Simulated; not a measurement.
**Magnetic state of EuAsPt from several starts**

Wanted: the moments of EuAsPt and the energy of each order that was tried.

Calculated with an electronic-structure code; LDA with U = 6 eV on Eu f; plane-wave spin-polarised DFT, collinear, default PAW files, self-consistent single point.

**What experiment says.**

For EuPtAs, tetragonal LaPtSi-type (Pb-flux-grown single crystal, field-polarised state, 2 K), “Complex magnetic phase diagram in noncentrosymmetric EuPtAs” (2021, arxiv:2111.03879) gives, by isothermal magnetisation: moment (saturated moment per Eu, field along c above 8.2 T) 7 μB [Field-polarised saturation moment along c, not the zero-field ordered moment of the …].

Report form: the programs' logs are mostly left out.

**1. Starting point**

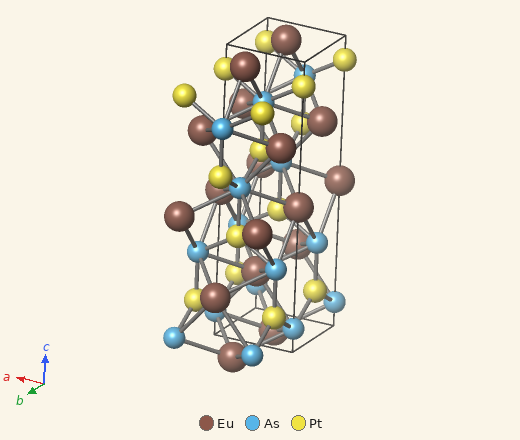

The cell as given, from a free direction (europium brown, arsenic blue, platinum yellow). 1×2×1 cells are drawn. This picture shows the conventional cell, with its axes. Some periodic images of atoms are drawn too.

Structure file:

```cif
data_structure
_symmetry_space_group_name_H-M 'P 1'
_symmetry_Int_Tables_number 1
_cell_length_a 8.0500
_cell_length_b 8.0500
_cell_length_c 8.0500
_cell_angle_alpha 149.523
_cell_angle_beta 149.523
_cell_angle_gamma 43.642
_cell_volume 133.82
loop_
_atom_site_label
_atom_site_type_symbol
_atom_site_fract_x
_atom_site_fract_y
_atom_site_fract_z
_atom_site_occupancy
Eu1 Eu 0.74954 0.74954 0.00000 1
Eu2 Eu 0.49954 0.99954 0.50000 1
As3 As 0.33151 0.33151 0.00000 1
As4 As 0.08151 0.58151 0.50000 1
Pt5 Pt 0.91603 0.41603 0.50000 1
Pt6 Pt 0.16603 0.16603 0.00000 1
```

**2. Run 1 (ferro ++)**

The density is converged from the given moments; the state reached depends on that start.

All moments start parallel, the simplest order.

File input.yaml:

```yaml
crystal:
  lattice:
    - [-2.1158131556, 2.1158131556, 7.4732050028]
    - [2.1158131556, -2.1158131556, 7.4732050028]
    - [2.1158131556, 2.1158131556, -7.4732050028]
  atoms:
    - { symbol: Eu, position: [0.74953758, 0.74953758, 0.0], spin: 7.0 }
    - { symbol: Eu, position: [0.49953758, 0.99953758, 0.5], spin: 7.0 }
    - { symbol: As, position: [0.33150603, 0.33150603, 0.0] }
    - { symbol: As, position: [0.08150603, 0.58150603, 0.5] }
    - { symbol: Pt, position: [0.91603045, 0.41603045, 0.5] }
    - { symbol: Pt, position: [0.16603045, 0.16603045, 0.0] }
magnetization:
  spin_polarized: true
kpoints:
  mp_grid: { grid: [12, 12, 12] }
hamiltonian:
  xc: lda
  hubbard: { sites: [{ species: Eu, l: f, u_eff: 6.0 }] }
scf:
  occupations: { method: fermi_dirac, width: 0.1 }
  lower_state_search: "off"
checkpoint:
  write: ground.run
  compress: false
  write_wavefunctions: false
  write_every: 100000
```

Started as:

```bash
$ dft run input.yaml --threads 4 --pin off --max-ram 8192MiB --backend cpu --events-out ev --progress --plain --runs-dir out
```

It took 1.9 min on 4 threads of Arm Neoverse V2, shared host; peak memory 2.4 GiB; 7.3 min of CPU time.

Site moment by atom:

```tsv
atom	site moment (μB)
Eu1	6.89
Eu2	6.89
As3	-0.02
As4	-0.02
Pt5	-0.03
Pt6	-0.03
```

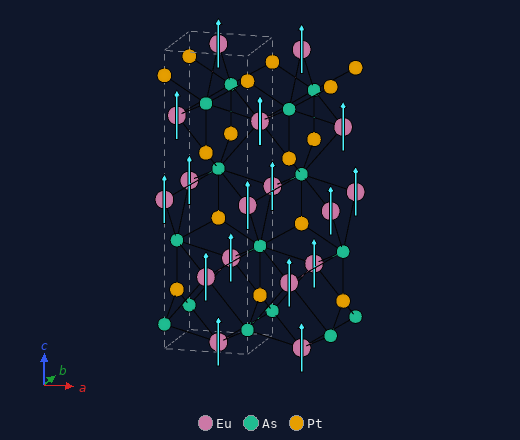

Site moment as arrows, the longest 6.89 μB. Up and down stand for the sign. Arrows give size and sign along the axis of quantisation, drawn up and down the page. 2×1×1 conventional cells are drawn. Some periodic images of atoms are drawn too.

The run ends ferromagnetic, with moments up to 6.89 μB.

**3. Run 2 (antiferro q=(0,1/2,0) +−+−)**

Wavevectors q are in fractions of the reciprocal vectors of the first cell as typed.

Opposed moments come next; the k mesh has the same density, so that energies compare.

The cell is doubled to 12 atoms to hold this order.

input.yaml, the sections that differ from step 2:

```yaml
crystal:
  lattice:
    - [-2.1158131556, 2.1158131556, 7.4732050028]
    - [4.2316263112, -4.2316263112, 14.9464100056]
    - [2.1158131556, 2.1158131556, -7.4732050028]
  atoms:
    - { symbol: Eu, position: [0.74953758, 0.37476879, 0.0], spin: 7.0 }
    - { symbol: Eu, position: [0.74953758, 0.87476879, 0.0], spin: -7.0 }
    - { symbol: Eu, position: [0.49953758, 0.49976879, 0.5], spin: 7.0 }
    - { symbol: Eu, position: [0.49953758, 0.99976879, 0.5], spin: -7.0 }
    - { symbol: As, position: [0.33150603, 0.165753015, 0.0] }
    - { symbol: As, position: [0.33150603, 0.665753015, 0.0] }
    - { symbol: As, position: [0.08150603, 0.290753015, 0.5] }
    - { symbol: As, position: [0.08150603, 0.790753015, 0.5] }
    - { symbol: Pt, position: [0.91603045, 0.208015225, 0.5] }
    - { symbol: Pt, position: [0.91603045, 0.708015225, 0.5] }
    - { symbol: Pt, position: [0.16603045, 0.083015225, 0.0] }
    - { symbol: Pt, position: [0.16603045, 0.583015225, 0.0] }
kpoints:
  mp_grid: { grid: [12, 6, 12] }
# magnetization, hamiltonian, scf, checkpoint: as in step 2
```

Run time: 0.58 s. Hardware: 4 threads; peak memory 0.26 GiB.

The input was rejected at the start.

The program's message: “Error: checkpoint.write: ground.run already holds an earlier run's record — point checkpoint.write elsewhere, resume that run or, if it is complete, take its recorded result, or move the directory awa …”

The program's reason: checkpoint.write: ground.run already holds an earlier run's record — point checkpoint.write elsewhere, resume that run or, if it is complete, take its recorded result, or move the directory away.

**4. Run 3 (antiferro q=(0,0,1/2) +−+−)**

The cell is doubled to 12 atoms to hold this order.

input.yaml, the sections that differ from step 3:

```yaml
crystal:
  lattice:
    - [-2.1158131556, 2.1158131556, 7.4732050028]
    - [2.1158131556, -2.1158131556, 7.4732050028]
    - [4.2316263112, 4.2316263112, -14.9464100056]
  atoms:
    - { symbol: Eu, position: [0.74953758, 0.74953758, 0.0], spin: 7.0 }
    - { symbol: Eu, position: [0.74953758, 0.74953758, 0.5], spin: -7.0 }
    - { symbol: Eu, position: [0.49953758, 0.99953758, 0.25], spin: 7.0 }
    - { symbol: Eu, position: [0.49953758, 0.99953758, 0.75], spin: -7.0 }
    - { symbol: As, position: [0.33150603, 0.33150603, 0.0] }
    - { symbol: As, position: [0.33150603, 0.33150603, 0.5] }
    - { symbol: As, position: [0.08150603, 0.58150603, 0.25] }
    - { symbol: As, position: [0.08150603, 0.58150603, 0.75] }
    - { symbol: Pt, position: [0.91603045, 0.41603045, 0.25] }
    - { symbol: Pt, position: [0.91603045, 0.41603045, 0.75] }
    - { symbol: Pt, position: [0.16603045, 0.16603045, 0.0] }
    - { symbol: Pt, position: [0.16603045, 0.16603045, 0.5] }
kpoints:
  mp_grid: { grid: [12, 12, 6] }
# magnetization, hamiltonian, scf, checkpoint: as in step 3
```

Wall time 9.9 s (4 threads); peak memory 3.4 GiB.

The input was rejected at the start.

The program's message: “Error: memory limit exceeded: the `cold-start seed` phase needs 9.05 GiB against the run's memory maximum of 8.00 GiB; largest carriers: wavefunctions 5.55 GiB, hubbard atomic tables 2.92 GiB, unmodel …”

The program's reason: memory limit exceeded: the `cold-start seed` phase needs 9.05 GiB against the run's memory maximum of 8.00 GiB.

**5. Run 4 (antiferro +−)**

A self-consistent run from these starting moments shows which magnetic state they lead to.

input.yaml, the sections that differ from step 4:

```yaml
crystal:
  lattice:
    - [-2.1158131556, 2.1158131556, 7.4732050028]
    - [2.1158131556, -2.1158131556, 7.4732050028]
    - [2.1158131556, 2.1158131556, -7.4732050028]
  atoms:
    - { symbol: Eu, position: [0.74953758, 0.74953758, 0.0], spin: 7.0 }
    - { symbol: Eu, position: [0.49953758, 0.99953758, 0.5], spin: -7.0 }
    - { symbol: As, position: [0.33150603, 0.33150603, 0.0] }
    - { symbol: As, position: [0.08150603, 0.58150603, 0.5] }
    - { symbol: Pt, position: [0.91603045, 0.41603045, 0.5] }
    - { symbol: Pt, position: [0.16603045, 0.16603045, 0.0] }
kpoints:
  mp_grid: { grid: [12, 12, 12] }
# magnetization, hamiltonian, scf, checkpoint: as in step 4
```

Run time: 3 min. Hardware: 4 threads; peak memory 4 GiB; 12 min of CPU time.

The run ends antiferromagnetic, with moments up to 6.89 μB.

**6. The states side by side**

Lowest of the starts tried; no proof of the ground state. Ranking, by row:

```tsv
typed order	final state	order kept	energy over the lowest (meV an atom)	energy (meV a magnetic atom)	largest moment (μB)	net moment (μB a cell)	atoms
ferro ++	ferromagnetic	yes	0	0	6.887	13.98	6
antiferro +-	antiferromagnetic	yes	0.05	0.15	6.889	0	6
```

**7. Summary of results**

| Property | Result |
| --- | --- |
| lowest state found | ferromagnetic (typed ferro ++) |
| largest site moment in that state | 6.89 μB |
| net moment a cell in that state | 14.0 μB |
| next state | antiferromagnetic, 0.150 meV a magnetic atom higher |

Of the runs that finished, the ferromagnetic state from the start «ferro ++» lies lowest, with moments up to 6.89 μB, 0.15 meV a magnetic atom below the next, an antiferromagnetic state. The two lowest states lie so close that the mesh, the functional or spin–orbit coupling could swap them. The moments on Eu change by no more than 1 % between the orders, so they keep their size. Not in the ranking, since the run did not finish: «antiferro q=(0,1/2,0) +−+−» and «antiferro q=(0,0,1/2) +−+−». These are free energies at a smearing of 0.1 eV; extrapolated to zero width the step to the next state is 0.0967 meV a magnetic atom.

What this leaves open: Only free energies at a smearing of 0.1 eV are compared; with states at the Fermi level the differences shift at zero width. Only 2 distinct end states were reached, which is no proof of the ground state: further patterns and wavevectors are not in the ranking. Computed site moments are spin alone, and a bulk measurement is set against the net moment of the parallel state; measured ones hold the orbital part as well. The cell is a computed entry of a database, at its computed volume; whether it is the phase that this substance takes at low temperature was not checked, so the results belong to this structure alone. The program's own search for lower states was off in the run that this rests on. The 4f shell is half filled, so it carries no orbital moment to first order.

Computed beside measured:

```
                                     quantity  measured  LDA with U = 6 eV on Eu f
moment (net of the parallel state, a Eu) (μB)         7              6.99 (-0.2 %)
```

Measured values from arxiv:2111.03879 (2021).

**Verdict.** The moment is off by -0.2 %. No cell relaxation is part of this session.

[Logs and program files are shortened in this print: banners, set-up blocks, solver, clock and traceback lines can be left out without a mark of their own.]

[Logs are printed without paths, hosts, clocks, repeated set-up lines and the standing remarks that a program may print on its own settings, such as how far it seeks lower states.]

[Hosts, paths, dates, database ids (printed as entryN), source tags and the programs' standing remarks are cut or masked in the printed files.]

[Where a cell is said to come from a database of computed structures, the database is the Materials Project.]
